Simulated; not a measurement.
## InP: field-gradient calculation

The run: field-gradient calculation of InP (F-43m, 2 atoms in the cell). Method and program: DFT, r2SCAN, plane-wave PAW, default files, scalar-relativistic, no spin polarisation.

It belongs to a series of runs on one base structure; here: functional r2SCAN at the relaxed positions. Figures and captions count atoms from 1; the log counts them from 0 in places.

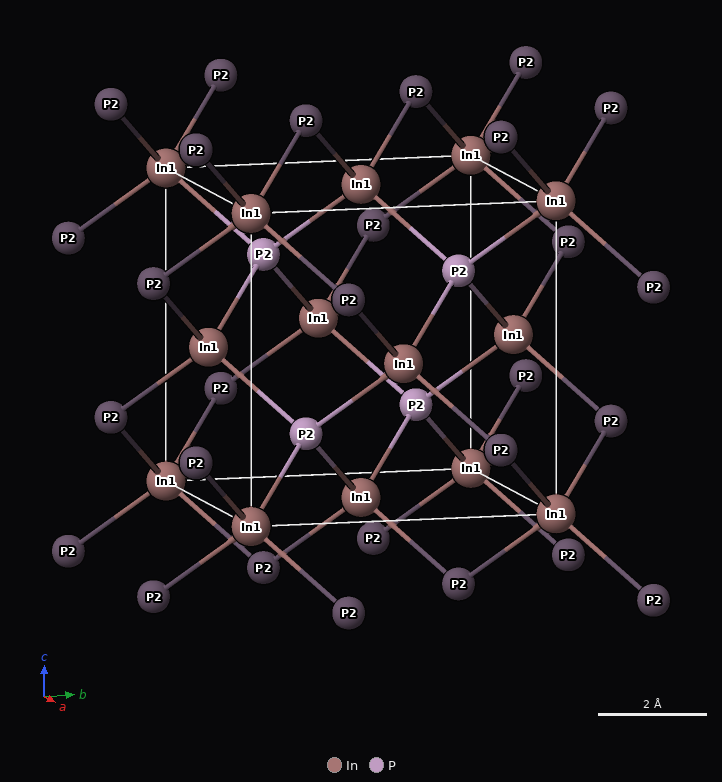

*The input geometry (ball-and-stick view of the cell 4 times as large as that of the calculation, set on its symmetry axes, seen slightly off an axis; neighbours outside the cell are drawn fainter; atoms are numbered from 1 in the order of the input).*

Near neighbours in the crystal (not all of them lie inside the picture): In has 4 P at 2.54 Å; P has 4 In at 2.54 Å.

Input file:
```yaml
crystal:
  lattice:
    - [0.0, 2.93435, 2.93435]
    - [2.93435, 0.0, 2.93435]
    - [2.93435, 2.93435, 0.0]
  atoms:
    - { symbol: In, position: [0.0, 0.0, 0.0] }
    - { symbol: P, position: [0.25, 0.25, 0.25] }
kpoints:
  mp_grid: { grid: [13, 13, 13] }
scf:
  occupations: { method: fermi_dirac, width: 0.02 }
hamiltonian:
  xc: r2scan
  pseudopotentials: { kind: paw }
output:
  forces: true
  stress: true
  populations: true
  efg: { quadrupole_moments_barn: { In: 0.772 }, contact_densities: true }
```

Run on 1 thread of Intel Xeon (Sapphire Rapids), 64 GiB of memory available, shared host.

Launched with:
```bash
dft run input.yaml --threads 1 --pin off --max-ram 3072MiB --backend cpu --events-out ev --progress --plain --runs-dir out
```

Output:
```
In: output.efg is read without spin–orbit coupling, which moves field gradients at and beside such atoms by some per cent and up to a factor of two; PAW files take it under magnetization.noncollinear and magnetization.spin_orbit
Engine: dft, x86_64-unknown-linux-gnu
Pseudopotentials: kind: paw
Pseudopotential: In, paw, valence charge 13, recommended cutoff 500 eV (meta_gga), In.paw
Pseudopotential: P, paw, valence charge 5, recommended cutoff 500 eV (meta_gga), P.paw
Functional definition: r2SCAN
  parameter k0 = 0.174
  parameter k1 = 0.065
  parameter a1 = 4.9479
  exchange = r2scan_x(k0 = k0, k1 = k1, a1 = a1)
  correlation = r2scan_c
Crystal: 2 atoms, lattice volume = 50.532 Å³
Basis set: ecut = 500 eV, 1243 PW (Γ), exchange–correlation on 128×128×128 points (64 copies of the dense FFT grid, shifted against one another)
Bands: 13, of which v1, the nominal top of the filled ones, is band 9 counted from 1 (8 counted from 0)
Symmetry: 24 space group operations
Space group: F-43m (ITA 216), of the structure as read, at distance tolerance 3.7e-5 Å
k-points: 84 of 2197 (time reversal used)
Non-local potential: In, projectors of the file, l = 0: 2, l = 1: 2, l = 2: 2, l = 3: 2
Non-local potential: P, projectors of the file, l = 0: 2, l = 1: 2, l = 2: 2
PAW form: soft (Blöchl's): semilocal exchange-correlation on the pseudo side does not see the compensation charge
PAW frozen core: In, regenerated for the run's functional (the file was generated under x = pbe(κ = 0.804, μ = 0.2195149727645171), c = pbe(β = 0.06672455060314922))
PAW frozen core: P, regenerated for the run's functional (the file was generated under x = pbe(κ = 0.804, μ = 0.2195149727645171), c = pbe(β = 0.06672455060314922))
PAW one-centre angular grid: In, 590 points (default); XC on 289 of its mesh's 2783 points in the sphere
PAW one-centre angular grid: P, 302 points (default); XC on 160 Gauss nodes
Initial density: superposition of atomic densities (neutral atoms: chi_scale 0, normalization atom), corrected by the library's trained network
Initial wavefunctions: pseudopotential atomic-orbital guess
Functional: x = r2scan, c = r2scan; τ floored in thin density (d = 2e-4 eV/Å³)
SCF iter   1: F=—  HF=-6371.727771 eV  |F-HF|=—  |Δ(HF+E_count)|=         —  Δρ=6.84e-3  dr2=1.83e-2  dr2_τ=1.10e-2  ethr=1.77e-3  ⟨swp⟩=6.4  Hψ=7673  notcnv=0
preconditioner: auto → none  [insulator: Δε(μ)=1.082 eV  Ē_g=15.548 eV  σ=0.020 eV  W_gap=1.00  n_scr=14 (ndim 8)  ℏωp=22.2 eV  f_vac=0.021  D(μ)=0.00/eV (n_scr^D=0)  ε∞_Penn≈3.0]
SCF iter   2: F=—  HF=-6371.735258 eV  |F-HF|=—  |Δ(HF+E_count)|=   7.49e-3  Δρ=1.83e-3  dr2=1.93e-3  dr2_τ=1.13e-4  ethr=1.02e-4  ⟨swp⟩=3.0  Hψ=3165  notcnv=0
SCF iter   3: F=—  HF=-6371.735253 eV  |F-HF|=—  |Δ(HF+E_count)|=   5.01e-6  Δρ=1.09e-3  dr2=3.54e-4  dr2_τ=1.05e-5  ethr=1.07e-5  ⟨swp⟩=3.0  Hψ=2153  notcnv=0
SCF iter   4: F=—  HF=-6371.735346 eV  |F-HF|=—  |Δ(HF+E_count)|=   9.35e-5  Δρ=3.97e-4  dr2=4.82e-5  dr2_τ=9.07e-7  ethr=1.96e-6  ⟨swp⟩=1.8  Hψ=1282  notcnv=0
SCF iter   5: F=—  HF=-6371.735354 eV  |F-HF|=—  |Δ(HF+E_count)|=   7.32e-6  Δρ=6.03e-5  dr2=1.09e-6  dr2_τ=3.30e-8  ethr=2.68e-7  ⟨swp⟩=2.1  Hψ=1782  notcnv=0
SCF iter   6: F=-6371.735354 eV  HF=-6371.735354 eV  |F-HF|=1.25e-8  |Δ(HF+E_count)|=   3.78e-7  Δρ=9.77e-6  dr2=3.10e-8  dr2_τ=1.23e-9  ethr=5.56e-10  ⟨swp⟩=7.9  Hψ=6088  notcnv=0
SCF 1 converged in 6 iterations: F = -6371.735354 eV  dr2 = 3.10e-8
  greatest PAW one-centre occupation: 0.981 electrons in one spin orbital (limit 2), on the In atom at site 0 (counted from 0), in its partial waves of l = 2
```

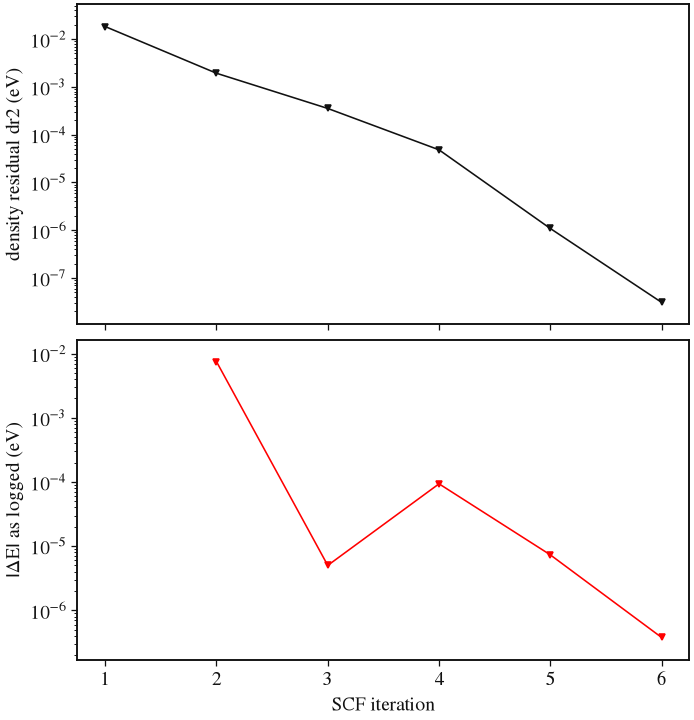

*Convergence of the self-consistent field: density residual dr2 and size of the energy change against the SCF iteration.*

The residual falls at every step.

```
SCF converged after 6 iterations
Free energy (F): -6371.735354 eV
Harris-Foulkes:  -6371.735354 eV  (|F-HF|=1.25e-8)
Internal energy: -6371.735354 eV  (E = F + TS)
E sigma→0 (E₀):  -6371.735354 eV
Fermi energy:    7.350366 eV
--- Per-component energies (eV) ---
  E_band       = -62.411525
  E_kinetic    = 313.298691
  E_local      = -1402.094760  (includes V_loc(G=0)·N_el)
  E_nonlocal   = 401.586230
  E_hartree    = 554.153827
  E_xc         = -259.059560
  E_vxc        = -171.318782  (∫ρ·V_xc dr)
  E_paw        = -4761.387831  (= ΣΔE_a)
  E_vpaw       = -322.411999  (= ΣTr[D̂ρ^β])
  E_aug_tail   = 0.000008  (compensation charges beyond the density's cutoff)
  E_vtau       = 10.223995  (kinetic-family band-sum trace: ∫τ·v_τ [+ j·A + Jᵃ·Aᵃ] dr)
  E_ewald      = -1219.106662
  E_core_change = 0.874704  (= ΣΔE_core)
  E_smearing   = -0.000000  (= −TS)
  E_closure    = -0.000000  (closes the sum)
  Σ components = -6371.735354   (vs F -6371.735354, Δ=0.00e0)
--- Forces (eV/Å), atoms counted from 1 ---
  atom   1  In     0.00000000    -0.00000000     0.00000000
  atom   2  P     -0.00000000     0.00000000    -0.00000000
  max |Σ_I F_I| component: 1.11e-16 eV/Å
--- Stress (GPa, compression-positive) ---
        1.393557      -0.000000      -0.000000
        0.000000       1.393557       0.000000
       -0.000000       0.000000       1.393557
  P = ⅓ Tr σ = 1.3936 GPa (13.936 kbar)
--- PAW observables at the nuclei: V_zz in 10²¹ V/m², potentials from the cell's mean, atoms counted from 1 ---
  atom   1  In V_zz =    +0.000000   η = 0.0000   by run symmetry: forbidden   C_q = +0.0000 MHz
            electrostatic potential = -7936.941234 V   contact ρ = 1132265.111029 e/Å³
  atom   2  P  V_zz =    -0.000000   η = 0.0000   by run symmetry: forbidden
            electrostatic potential = -1494.819715 V   contact ρ = 15994.473444 e/Å³
--- Band table (eV; the first three rows and the last of 84) ---
  k-point 0: bands = ["-7.9301", "-7.9301", "-7.9301", "-7.7639", "-7.7639", "-5.2044", "6.7668", "6.7668", "6.7668", "7.9089", "11.1942", "11.1942", "11.1942"]
  k-point 1: bands = ["-7.9384", "-7.9270", "-7.9270", "-7.7639", "-7.7639", "-5.1329", "6.0096", "6.6895", "6.6895", "8.4473", "11.2218", "11.3130", "11.3130"]
  k-point 2: bands = ["-7.9607", "-7.9187", "-7.9187", "-7.7635", "-7.7635", "-4.9240", "4.8082", "6.4940", "6.4940", "8.9111", "11.5323", "11.5964", "11.5964"]
  k-point 83: bands = ["-8.0958", "-7.8644", "-7.8289", "-7.7849", "-7.7475", "-2.6977", "1.0942", "3.5991", "3.9985", "11.2076", "11.4873", "12.6568", "13.7584"]
--- Löwdin populations: 2 sites ---
  site symbol       q [e]
     0     In     12.6565
     1      P      5.2970
  spilling = 0.002587 (of n_electrons = 18.000000)
```

File populations.tsv:
```
# site	symbol	l	j	q
# orbitals = lowdin
# n_electrons = 18.000000
# spilling = 0.002587
0	In	0_5S	-	0.996833
0	In	1_5P	-	1.679596
0	In	2_4D	-	9.980042
1	P	0_3S	-	1.395233
1	P	1_3P	-	3.901738
```

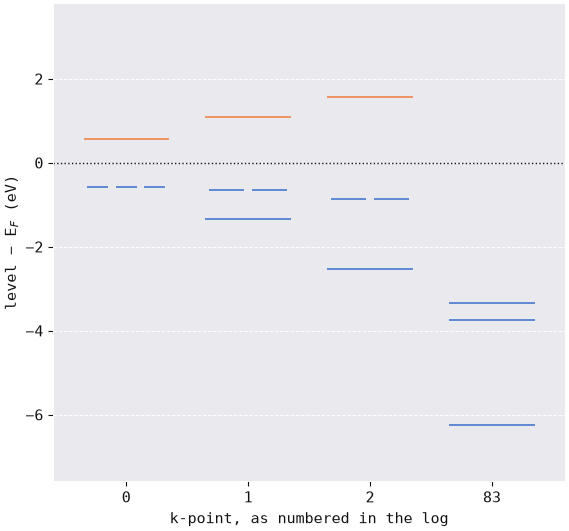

*Kohn–Sham levels near the Fermi level (dotted) at the few k-points that the log prints; levels within 0.02 eV of each other stand side by side.*

Among these points the highest filled and lowest empty levels are 1.14 eV apart, which is the gap on the mesh.

Summary:

```tsv
quantity	value
outcome	converged
space group (tolerance 0.01 Å)	F-43m (216)
electrons treated	18
free energy	−6371.7354 eV
Fermi energy	7.350 eV
gap on the k-point mesh	1.14 eV
pressure	1.39 GPa
field gradient V_zz (10²¹ V/m²)	zero at all sites
largest force (length of the vector)	under 0.001 eV/Å
wall time	13 s
peak memory	0.59 GiB
```

Remarks:

Warnings of the run: the field gradients leave out spin–orbit coupling.
